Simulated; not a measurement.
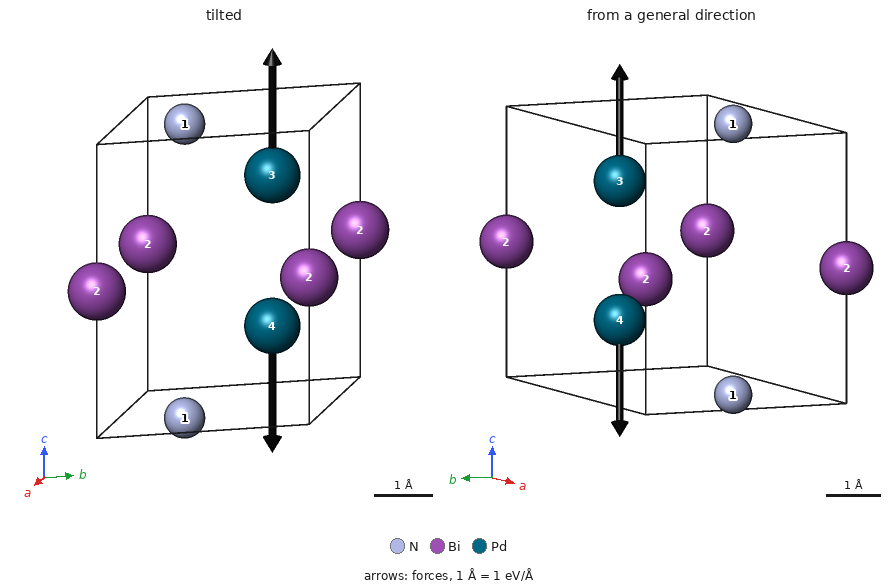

The image is a spheres-only drawing of a crystal, viewed slightly off an axis and from a general direction. The outline marks the simulation cell. The arrows are the computed forces on the atoms.

System: BiPd$_{2}$N. Method used: DFT PBEsol, scalar-relativistic, plane waves, PAW. It ran with wavefunction cutoff 420 eV, 12×12×8 k-points, Gaussian smearing of 0.1 eV, no spin polarisation.

Q: Judging by the arrows, is the geometry relaxed?

A: No. The atoms still feel forces of up to about 1.8 eV/Å, far above a usual threshold of 0.01 to 0.03 eV/Å.

Q: Where does the largest force act?

A: Pd3 and Pd4, about 1.8 eV/Å.

The cell started as a structure listed in the Materials Project, with elements exchanged, so it need not be a known form of the compound. The cell was then strained or its atoms displaced on purpose. An electronic-structure calculation with the program was run on it.

Cost: the PBEsol single point behind this (4 atoms in its input) took 8.4 s (wall time) on one thread (processor not recorded). The program was a development build.
